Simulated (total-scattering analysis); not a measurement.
# Heating diamond-type Si: what happens to the pair distribution function

512 atoms of diamond-type Si were heated step by step at zero pressure. The method: classical molecular dynamics, modified Tersoff potential (Kumagai, Izumi, Hara and Sakai, Comput. Mater. Sci. 39, 457 (2007)). On the left stands the X-ray G(r) at three temperatures, each an average over 5.2 ps, on the right the mean square displacement along one direction.

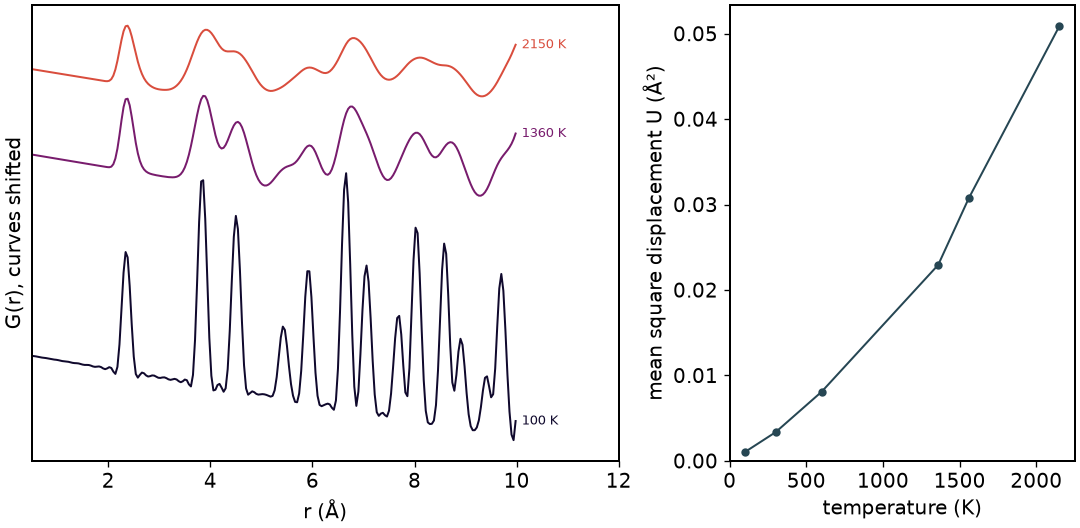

The peaks of G(r) are the distances between atoms; small ripples between them can come from the limited range of Q. Heating makes them wider and lower, since every atom swings further: U of Si grows from 0.0034 Å² at 300 K to 0.051 Å² at 2150 K. Over that range T rises 7.2-fold and U 15.1-fold, far more than in proportion: at the highest temperature the vibrations are no longer harmonic at all. The motion is classical, so U goes to zero with the temperature; real atoms keep their zero-point motion. None of the runs shown melted in its few picoseconds. A small perfect crystal without a surface can be heated well beyond its melting point before it melts.

Cost of the run (LAMMPS, dynamics of 58003 steps in all, Si, 512 atoms): 78 s of wall time on 1 thread of Intel Xeon Platinum 8375C at 2.90GHz (Ice Lake), shared host.
